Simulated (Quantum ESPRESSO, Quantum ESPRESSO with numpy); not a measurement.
# Carriers in SrO, part 5 of 5

How do electrons and holes move in SrO? Find the band edges, their curvature and the transport coefficients against doping.

Quantum ESPRESSO 7.5; DFT LDA, scalar-relativistic, plane waves, PseudoDojo norm-conserving pseudopotentials.

So far, gap on the ground-state mesh (eV): step 2 (a first look on a coarse mesh) 2.47; step 3 (relaxation) 2.65. The relaxed cell has a = 4.187, c = 5.046 Å (conventional setting).

## 7. Effective masses

Central differences along 13 directions give the curvature at each extremum. Two step lengths are used, which the caption names.

Contents of bands.in:

```
 &control
  verbosity = 'high'
    calculation='bands',
    prefix='x',
    outdir='./tmp',
    pseudo_dir='./pseudo',
 /
 &system
  nbnd = 26
    ibrav=0,
    nat=4,
    ntyp=2,
    ecutwfc=84.0,
    occupations='fixed',
 /
 &electrons
  diago_full_acc = .true.
  diago_thr_init = 1.0d-9
    conv_thr=1.0d-12,
    mixing_beta=0.7,
    electron_maxstep=100,
 /
ATOMIC_SPECIES
 Sr     87.6200  Sr.upf
 O      15.9990  O.upf
CELL_PARAMETERS angstrom
     4.186757247    0.000000000    0.000000000
    -2.093378623    3.625838136    0.000000000
     0.000000000    0.000000000    5.046337504
ATOMIC_POSITIONS crystal
 Sr     0.333333333   0.666666667   0.937500000
 Sr     0.666666667   0.333333333   0.437500000
 O      0.333333333   0.666666667   0.437500000
 O      0.666666667   0.333333333   0.937500000
K_POINTS crystal
 212
   0.000000000  0.000000000  0.000000000 1
   0.005330745 -0.002665372  0.000000000 1
   0.000000000  0.004616560  0.000000000 1
   0.000000000  0.000000000  0.006425196 1
   0.003769406  0.001379698  0.000000000 1
   0.003769406 -0.005149104  0.000000000 1
   0.003769406 -0.001884703  0.004543300 1
   0.003769406 -0.001884703 -0.004543300 1
      [... 204 more points cut here ...]
```

On the command line:

```sh
> OMP_NUM_THREADS=1 mpirun -n 4 pw.x -nk 4 -in bands.in > bands.out
```

The program printed:

```text
[banner, memory and clock lines left out]
Program PWSCF v.7.5

     Atomic positions and unit cell read from directory:
     ./tmp/x.save/

     Message from routine setup:
     using ibrav=0 with symmetry is DISCOURAGED, use correct ibrav instead

     G-vector sticks info

     bravais-lattice index     =            0
     lattice parameter (alat)  =       7.9118  a.u.
     unit-cell volume          =     516.9626 (a.u.)^3
     number of atoms/cell      =            4
     number of atomic types    =            2
     number of electrons       =        32.00
     number of Kohn-Sham states=           26
     kinetic-energy cutoff     =      84.0000  Ry
     charge density cutoff     =     336.0000  Ry
     Exchange-correlation= SLA  PW   NOGX NOGC
                           (   1   4   0   0   0   0   0)

     celldm(1)=   7.911825  celldm(2)=   0.000000  celldm(3)=   0.000000
     celldm(4)=   0.000000  celldm(5)=   0.000000  celldm(6)=   0.000000

     crystal axes: (cart. coord. in units of alat)
               a(1) = (   1.000000   0.000000   0.000000 )
               a(2) = (  -0.500000   0.866025   0.000000 )
               a(3) = (   0.000000   0.000000   1.205309 )

     reciprocal axes: (cart. coord. in units 2 pi/alat)
               b(1) = (  1.000000  0.577350 -0.000000 )
               b(2) = (  0.000000  1.154701  0.000000 )
               b(3) = (  0.000000 -0.000000  0.829663 )

     PseudoPot. # 1 for Sr read from file:
     ./pseudo/Sr.upf
     Pseudo is Norm-conserving + core correction, Zval = 10.0
     Using radial grid of 1812 points,  6 beta functions with:
                l(1) =   0
                l(2) =   0
                l(3) =   1
                l(4) =   1
                l(5) =   2
                l(6) =   2

     PseudoPot. # 2 for O  read from file:
     ./pseudo/O.upf
     Pseudo is Norm-conserving + core correction, Zval =  6.0
     Using radial grid of  926 points,  5 beta functions with:
                l(1) =   0
                l(2) =   0
                l(3) =   1
                l(4) =   1
                l(5) =   2

     atomic species   valence    mass     pseudopotential
     Sr               10.00    87.62000     Sr( 1.00)
     O                 6.00    15.99900     O ( 1.00)

     12 Sym. Ops. (no inversion) found ( 6 have fractional translation)

   Cartesian axes

     site n.     atom                  positions (alat units)
         1        Sr     tau(   1) = (  -0.0000000   0.5773503   1.1299775  )
         2        Sr     tau(   2) = (   0.5000000   0.2886751   0.5273228  )
         3        O      tau(   3) = (  -0.0000000   0.5773503   0.5273228  )
         4        O      tau(   4) = (   0.5000000   0.2886751   1.1299775  )

   Crystallographic axes

     site n.     atom                  positions (cryst. coord.)
         1        Sr     tau(   1) = (  0.3333333  0.6666667  0.9375000  )
         2        Sr     tau(   2) = (  0.6666667  0.3333333  0.4375000  )
         3        O      tau(   3) = (  0.3333333  0.6666667  0.4375000  )
         4        O      tau(   4) = (  0.6666667  0.3333333  0.9375000  )

     number of k points=   212
                       cart. coord. in units 2pi/alat
        k(    1) = (   0.0000000   0.0000000   0.0000000), wk =   0.0094340
        k(    2) = (   0.0053307   0.0000000   0.0000000), wk =   0.0094340
        k(    3) = (   0.0000000   0.0053307   0.0000000), wk =   0.0094340
        k(    4) = (   0.0000000   0.0000000   0.0053307), wk =   0.0094340
        k(    5) = (   0.0037694   0.0037694   0.0000000), wk =   0.0094340
        k(    6) = (   0.0037694  -0.0037694   0.0000000), wk =   0.0094340
        [...]

                       cryst. coord.
        k(    1) = (   0.0000000   0.0000000   0.0000000), wk =   0.0094340
        k(    2) = (   0.0053307  -0.0026654   0.0000000), wk =   0.0094340
        k(    3) = (   0.0000000   0.0046166   0.0000000), wk =   0.0094340
        k(    4) = (   0.0000000   0.0000000   0.0064252), wk =   0.0094340
        k(    5) = (   0.0037694   0.0013797   0.0000000), wk =   0.0094340
        k(    6) = (   0.0037694  -0.0051491   0.0000000), wk =   0.0094340
        [...]

     Dense  grid:    53707 G-vectors     FFT dimensions: (  48,  48,  60)

     Dynamical RAM for                 wfc:       2.67 MB

     Dynamical RAM for     wfc (w. buffer):       2.67 MB

     Dynamical RAM for           str. fact:       1.64 MB

     Dynamical RAM for           local pot:       0.00 MB

     Dynamical RAM for          nlocal pot:       6.36 MB

     Dynamical RAM for                qrad:       2.94 MB

     Dynamical RAM for          rho,v,vnew:       5.62 MB

     Dynamical RAM for           G-vectors:       3.48 MB

     Dynamical RAM for          h,s,v(r/c):       0.12 MB

     Dynamical RAM for          <psi|beta>:       0.02 MB

     Dynamical RAM for                 psi:       5.33 MB

     Dynamical RAM for                hpsi:       5.33 MB

     Dynamical RAM for      wfcinit/wfcrot:       5.35 MB

     The potential is recalculated from file :
     ./tmp/x.save/charge-density

     Starting wfcs are   18 randomized atomic wfcs +    8 random wfcs

     Band Structure Calculation
     Davidson diagonalization with overlap

     Computing kpt #:     1  of    53 on this pool

     Computing kpt #:     2  of    53 on this pool

     Computing kpt #:     3  of    53 on this pool

     Computing kpt #:     4  of    53 on this pool

     Computing kpt #:     5  of    53 on this pool

     Computing kpt #:     6  of    53 on this pool

     Computing kpt #:     7  of    53 on this pool

     Computing kpt #:     8  of    53 on this pool

     Computing kpt #:     9  of    53 on this pool

     Computing kpt #:    10  of    53 on this pool

     Computing kpt #:    11  of    53 on this pool

     Computing kpt #:    12  of    53 on this pool

     Computing kpt #:    13  of    53 on this pool

     Computing kpt #:    14  of    53 on this pool

     Computing kpt #:    15  of    53 on this pool

     Computing kpt #:    16  of    53 on this pool

[...]
Computing kpt #:    46  of    53 on this pool

     Computing kpt #:    47  of    53 on this pool

     Computing kpt #:    48  of    53 on this pool

     Computing kpt #:    49  of    53 on this pool

     Computing kpt #:    50  of    53 on this pool

     Computing kpt #:    51  of    53 on this pool

     Computing kpt #:    52  of    53 on this pool

     Computing kpt #:    53  of    53 on this pool

     ethr =  1.00E-09,  avg # of iterations = 35.3

     End of band structure calculation

          k = 0.0000 0.0000 0.0000 (  6723 PWs)   bands (ev):

   -25.6753 -25.4517  -8.5013  -8.4701  -8.3912  -7.8775  -7.8775  -7.5040
    -7.5040  -7.2777   5.0811   5.0811   5.3268   5.3268   6.0503   6.2436
     8.8978  12.4355  12.4355  13.6482  14.5863  15.1482  15.1482  15.3157
    15.3564  15.3564

          k = 0.0053 0.0000 0.0000 (  6723 PWs)   bands (ev):

   -25.6753 -25.4517  -8.5022  -8.4706  -8.3912  -7.8775  -7.8767  -7.5040
    -7.5034  -7.2778   5.0810   5.0813   5.3268   5.3269   6.0502   6.2436
     8.8984  12.4351  12.4354  13.6487  14.5862  15.1476  15.1481  15.2783
    15.3570  15.3946

          k = 0.0000 0.0053 0.0000 (  6723 PWs)   bands (ev):

   -25.6753 -25.4517  -8.5022  -8.4706  -8.3912  -7.8775  -7.8767  -7.5040
    -7.5034  -7.2778   5.0810   5.0813   5.3268   5.3269   6.0502   6.2436
     8.8984  12.4351  12.4354  13.6487  14.5862  15.1476  15.1481  15.2783
    15.3570  15.3946

          k = 0.0000 0.0000 0.0053 (  6723 PWs)   bands (ev):

   -25.6753 -25.4517  -8.5063  -8.4706  -8.3861  -7.8775  -7.8775  -7.5040
    -7.5040  -7.2772   5.0811   5.0811   5.3267   5.3267   6.0498   6.2429
     8.8983  12.4359  12.4359  13.6464  14.5872  15.1484  15.1484  15.3174
    15.3561  15.3561

     [... levels at further points cut ...]
          k = 0.3641 0.5466-0.0308 (  6718 PWs)   bands (ev):

   -25.5442 -25.5272  -9.7299  -9.7108  -8.2231  -7.8548  -7.7709  -7.5794
    -6.2670  -6.2285   5.2332   5.2450   5.9192   5.9204   5.9295   6.1934
     9.8520   9.8754  13.5741  13.7385  14.0930  14.6079  14.9543  15.9123
    16.2921  17.3464

     XML data file, pseudopotentials, collected wavefunctions
```

The job ended after 88 s (4 MPI ranks of Arm Neoverse V2, shared host; peak memory 0.09 GiB).

Numbers from this step:

```yaml
gap: 2.654 eV
least_direct_gap_at_the_extrema: 2.654 eV
```

Principal masses from central differences at 0.008 and 0.03 1/Å; none where several bands meet, where no mass tensor could be fitted or where the gap at the point is too small for a parabola; 0.04 and 0.08 1/Å away from Γ, extrapolated to zero step, since the plane-wave count jumps with k. Band extrema:

```csv
band,point,k1,k2,k3,valleys in the zone,degeneracy,E - E_VBM (eV),direct gap there (eV),m1 (m_e),m2 (m_e),m3 (m_e),DOS mass of one valley (m_e),conductivity mass (m_e),non-parabolicity (1/eV)
conduction,Γ,0,0,0,1,1,2.654,2.654,0.356,0.356,0.477,0.393,0.389,-
conduction,K,0.3333,0.3333,0,2,1,3.57,3.606,0.551,0.686,0.686,0.638,0.634,-
valence,Γ,0,0,0,1,1,0,2.654,0.315,3.92,3.92,1.69,0.815,-
valence,K,0.3333,0.3333,0,2,1,-0.0361,3.606,1.6,1.6,1.81,1.67,1.67,-
```

Cartesian directions of the cell. Directional masses, by row:

```csv
band,point,branch from the edge,offset from the edge (eV),m along 100 (m_e),m along 010 (m_e),m along 001 (m_e),m along 110 (m_e),m along 101 (m_e),m along 011 (m_e),m along 111 (m_e)
conduction,Γ,1,0,0.356,0.356,0.477,0.356,0.408,0.408,0.389
conduction,K,1,0,0.686,0.686,0.551,0.686,0.611,0.611,0.634
conduction,K,2,0.0295,0.583,0.583,1.56,0.583,0.849,0.849,0.737
valence,Γ,1,0,3.91,3.91,0.315,3.91,0.584,0.584,0.817
valence,K,1,0,1.6,1.6,1.81,1.6,1.7,1.7,1.67
```

The band alignment (eV, zero at the valence-band maximum):

```csv
,energy (eV)
conduction Γ,2.65
conduction K,3.57
conduction K,3.60
valence Γ,0.00
valence K,-0.04
```

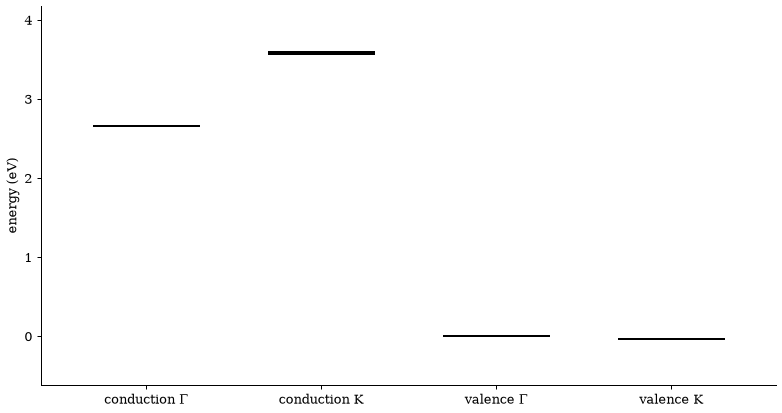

Band alignment.

The refined gap is 2.654 eV, within a few meV of the value on the ground-state mesh.

## 8. Boltzmann transport at constant relaxation time

Boltzmann transport with one relaxation time: doping only moves the chemical potential, and τ drops out of the Seebeck and Hall coefficients.

This step: DFT LDA, scalar-relativistic, plane waves, PseudoDojo norm-conserving pseudopotentials (Quantum ESPRESSO with numpy post-processing).

Numbers from this step:

```
hole density-of-states mass at 300 K     : 2.39 m_e, all valleys
electron density-of-states mass at 300 K : 0.401 m_e, all valleys; rough where light
gap used                                 : 2.654 eV
```

Rigid bands, constant relaxation time; rows that the mesh does not resolve are left out; y agrees with x. Transport, by row, the first 40 of 48 rows:

```csv
T (K),"doping (cm^-3, + holes)",mu - E_VBM (eV),S x (uV/K),S z (uV/K),sigma/tau x (1/(Ω m s)),sigma/tau z (1/(Ω m s)),kappa_e/tau x (W/(m K s)),kappa_e/tau z (W/(m K s)),S² sigma/tau x (W/(m K² s)),S² sigma/tau z (W/(m K² s)),"R_H, B along z (cm³/C)",Lorenz number (1e-8 V²/K²),conductivity mass (m_e),minority/majority carriers,mean S with tau ~ 1/DOS (uV/K)
300,-1.00e21,3.422,-13.6,-13.6,5.92e19,3.76e19,4.33e14,2.74e14,1.10e10,6.95e9,-0.00625,2.43,0.541,3.00e-59,-4
300,-3.00e20,3.03,-29.3,-27.2,2.07e19,1.32e19,1.49e14,9.56e13,1.77e10,9.76e9,-0.0208,2.41,0.465,3.80e-52,-14.2
300,-1.00e20,2.841,-56.6,-53.5,7.36e18,5.11e18,5.11e13,3.50e13,2.36e10,1.46e10,-0.0625,2.31,0.427,1.70e-48,-33.9
300,-3.00e19,2.734,-113.4,-111.9,2.28e18,1.63e18,1.44e13,1.02e13,2.92e10,2.04e10,-0.208,2.1,0.41,3.70e-46,-81.9
300,-1.00e19,2.679,-188.3,-187.5,7.67e17,5.52e17,4.52e12,3.21e12,2.72e10,1.94e10,-0.624,1.96,0.405,9.00e-45,-149.3
300,-3.00e18,2.639,-284,-283.3,2.31e17,1.66e17,1.31e12,9.32e11,1.87e10,1.34e10,-2.08,1.88,0.403,1.40e-43,-240.2
300,-1.00e18,2.608,-376.2,-375.6,7.72e16,5.56e16,4.32e11,3.07e11,1.09e10,7.84e9,-6.24,1.86,0.403,1.40e-42,-330.7
300,-1.00e17,2.547,-573.5,-573,7.72e15,5.56e15,4.30e10,3.06e10,2.54e9,1.83e9,-62.4,1.85,0.402,1.50e-40,-527.1
300,1.00e17,0.1766,867.7,816.6,9.25e14,5.86e15,6.08e9,3.61e10,6.96e8,3.91e9,75.9,2.09,1.1,1.50e-40,729.3
300,1.00e18,0.117,669.3,618.3,9.25e15,5.85e16,6.07e10,3.61e11,4.15e9,2.24e10,7.59,2.09,1.1,1.50e-42,531.1
300,3.00e18,0.0884,574.8,524,2.78e16,1.75e17,1.82e11,1.08e12,9.18e9,4.81e10,2.53,2.09,1.1,1.70e-43,436.9
300,1.00e19,0.0568,471.7,421.5,9.29e16,5.81e17,6.06e11,3.59e12,2.07e10,1.03e11,0.759,2.09,1.1,1.50e-44,334.7
300,3.00e19,0.0271,378.8,330.2,2.81e17,1.72e18,1.81e12,1.07e13,4.03e10,1.87e11,0.253,2.09,1.11,1.60e-45,244.5
300,1.00e20,-0.0084,279.8,236.8,9.59e17,5.46e18,6.01e12,3.45e13,7.51e10,3.06e11,0.0757,2.1,1.15,1.20e-46,155.1
300,3.00e20,-0.0472,194.2,164,2.98e18,1.48e19,1.82e13,9.75e13,1.12e11,4.00e11,0.025,2.15,1.22,8.90e-48,93.3
300,1.00e21,-0.106,113.5,104.4,9.92e18,4.18e19,6.27e13,3.01e14,1.28e11,4.56e11,0.00726,2.3,1.37,2.70e-49,46.4
600,-1.00e21,3.415,-29.5,-29.5,5.89e19,3.73e19,8.83e14,5.59e14,5.12e10,3.25e10,-0.00627,2.5,0.545,8.80e-30,-2.2
600,-3.00e20,3.024,-57.5,-54.4,2.05e19,1.31e19,2.84e14,1.84e14,6.78e10,3.88e10,-0.0208,2.31,0.468,5.80e-26,-30.4
600,-1.00e20,2.829,-106.4,-101,7.26e18,4.96e18,9.32e13,6.22e13,8.21e10,5.06e10,-0.0625,2.13,0.434,7.40e-24,-69.9
600,-3.00e19,2.707,-186,-181.7,2.23e18,1.57e18,2.64e13,1.79e13,7.73e10,5.19e10,-0.208,1.95,0.42,2.60e-22,-143.2
600,-1.00e19,2.632,-272.4,-268.7,7.51e17,5.32e17,8.56e12,5.80e12,5.57e10,3.84e10,-0.625,1.88,0.416,3.40e-21,-226.5
600,-3.00e18,2.563,-373.1,-369.6,2.26e17,1.60e17,2.54e12,1.72e12,3.15e10,2.19e10,-2.08,1.85,0.414,4.30e-20,-325.8
600,-1.00e18,2.504,-466.9,-463.5,7.54e16,5.35e16,8.42e11,5.72e11,1.64e10,1.15e10,-6.25,1.84,0.414,4.00e-19,-419.1
600,-1.00e17,2.385,-664.9,-661.5,7.54e15,5.35e15,8.40e10,5.71e10,3.34e9,2.34e9,-62.5,1.84,0.414,4.00e-17,-616.9
600,1.00e17,0.4328,977.8,965.2,8.54e14,4.14e15,1.02e10,5.84e10,8.17e8,3.86e9,74.6,2.24,1.45,4.00e-17,857.3
600,1.00e18,0.3137,779.4,766.8,8.54e15,4.14e16,1.02e11,5.84e11,5.19e9,2.43e10,7.46,2.24,1.45,4.00e-19,658.9
600,3.00e18,0.2569,684.8,672.2,2.56e16,1.24e17,3.05e11,1.75e12,1.20e10,5.61e10,2.49,2.24,1.45,4.50e-20,564.4
600,1.00e19,0.1944,581.2,568.8,8.54e16,4.13e17,1.02e12,5.83e12,2.88e10,1.34e11,0.746,2.24,1.45,4.00e-21,461
600,3.00e19,0.1371,486.9,475.1,2.56e17,1.23e18,3.04e12,1.74e13,6.07e10,2.79e11,0.249,2.25,1.45,4.40e-22,367.5
600,1.00e20,0.0731,384.5,374.5,8.50e17,4.06e18,1.01e13,5.75e13,1.26e11,5.69e11,0.0745,2.25,1.47,3.90e-23,267.4
600,3.00e20,0.0117,293.6,288.2,2.52e18,1.18e19,3.03e13,1.68e14,2.17e11,9.78e11,0.0248,2.26,1.51,3.90e-24,182.1
600,1.00e21,-0.0644,202,207,7.99e18,3.60e19,9.88e13,5.17e14,3.26e11,1.54e12,0.00732,2.29,1.63,2.70e-25,101.5
900,-1.00e21,3.398,-49.1,-50.1,5.82e19,3.69e19,1.37e15,8.81e14,1.41e11,9.28e10,-0.00629,2.62,0.551,1.10e-19,-1
900,-3.00e20,3.012,-84.1,-80.9,2.03e19,1.30e19,4.05e14,2.64e14,1.43e11,8.48e10,-0.0209,2.23,0.474,5.50e-17,-47.4
900,-1.00e20,2.808,-146.3,-140.3,7.13e18,4.79e18,1.31e14,8.66e13,1.53e11,9.43e10,-0.0626,2.03,0.444,2.30e-15,-101.8
900,-3.00e19,2.665,-235.1,-229.2,2.19e18,1.50e18,3.79e13,2.51e13,1.21e11,7.91e10,-0.209,1.91,0.431,4.80e-14,-186.5
900,-1.00e19,2.565,-325,-319.3,7.34e17,5.08e17,1.24e13,8.25e12,7.76e10,5.18e10,-0.625,1.86,0.428,5.20e-13,-274.7
900,-3.00e18,2.467,-427,-421.4,2.21e17,1.53e17,3.71e12,2.46e12,4.03e10,2.72e10,-2.08,1.85,0.426,6.20e-12,-376.1
900,-1.00e18,2.38,-521.2,-515.6,7.36e16,5.12e16,1.23e12,8.19e11,2.00e10,1.36e10,-6.25,1.84,0.426,5.70e-11,-470
900,-1.00e17,2.201,-719.4,-713.9,7.37e15,5.12e15,1.23e11,8.19e10,3.81e9,2.61e9,-62.5,1.84,0.426,5.80e-9,-668.1
```

Mean of the diagonal. Table of Seebeck coefficient by p-type doping:

```csv
p-type doping (cm^-3),300 K (μV/K),600 K (μV/K),900 K (μV/K)
1.0e17,851,974,1057
1.0e18,652,775,859
3.0e18,558,681,764
1.0e19,455,577,661
3.0e19,363,483,566
1.0e20,266,381,463
3.0e20,184,292,371
1.0e21,110,204,275
```

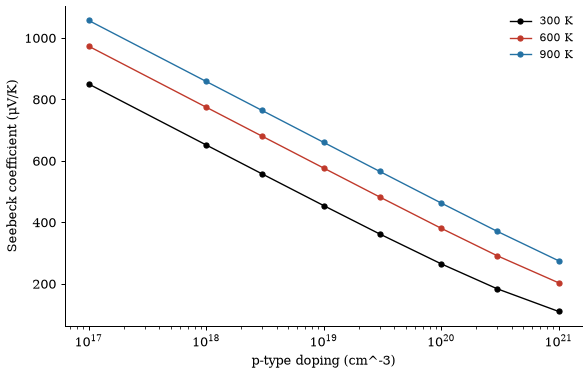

Seebeck coefficient against p-type doping.

The density of states has structure finer than the step of the table below, so its rows give means over 0.5 eV, whole bins alone (the curve runs from -1.5 to 4.14 eV). Peaks (eV: height): -1.36: 8.52, -0.98: 18.7, -0.32: 17.8.

Density of states against energy, zero at the valence-band maximum; means over each step:

```csv
energy (eV),density of states (states/eV/cell)
-1.0,8.56
-0.5,9.41
0.0,0.845
0.5,0
1.0,0
1.5,0
2.0,0
2.5,0.00537
3.0,0.0934
3.5,0.314
```

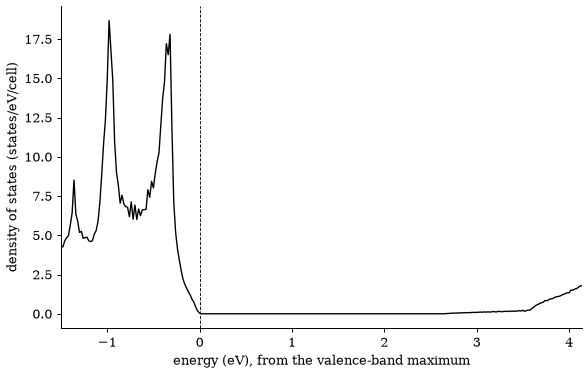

Density of states against energy.

Settings: bands on 18×18×12 points, 1662 star functions (5 a point), sums on 105×105×72; no shift of the gap.

The thermal density-of-states mass of electrons, 0.40 mₑ, agrees with 0.39 mₑ from the curvature and the valley count.

## 9. Outcome

| Item | Value |
| --- | --- |
| gap | 2.654 eV, direct |
| valence-band maximum | Γ |
| conduction-band minimum | Γ |
| electron masses (mₑ) | 0.356, 0.356, 0.477 |
| hole masses (mₑ) | 0.315, 3.92, 3.92 |
| Seebeck coefficient at 300 K, n-type 1e19 cm⁻³ (x, y, z) | -188, -188, -188 µV/K |
| Seebeck coefficient at 300 K, p-type 1e19 cm⁻³ (x, y, z) | 472, 472, 422 µV/K |

In words: SrO has a direct gap of 2.65 eV at this level, from Γ to Γ, with conductivity masses of 0.39 mₑ (from the curvature) for electrons and 0.81 mₑ for holes. At 1e20 cm⁻³ and 300 K the power factor over τ is larger for holes, by a factor of 7.4; equal relaxation times are assumed, which favours heavy bands. Between 1e17 and 1e18 cm⁻³ the Seebeck coefficient of holes falls by 198 µV/K, the (k/e) ln 10 = 198 µV/K a decade of a non-degenerate gas. Semilocal functionals usually give gaps that are too small, and light masses that are too light along with them. Spin–orbit coupling is left out, which can shift and split bands of the heavier elements. The relaxation ended in space group P6_3/mmc.

[Launcher and loader lines and one remark on files are left out of these logs.]

[Logs are printed without paths, hosts, clocks, repeated set-up lines and the standing remarks that a program may print on its own settings, such as how far it seeks lower states.]

[Hosts, paths, dates, database ids (printed as entryN), source tags and the programs' standing remarks are cut or masked in the printed files.]
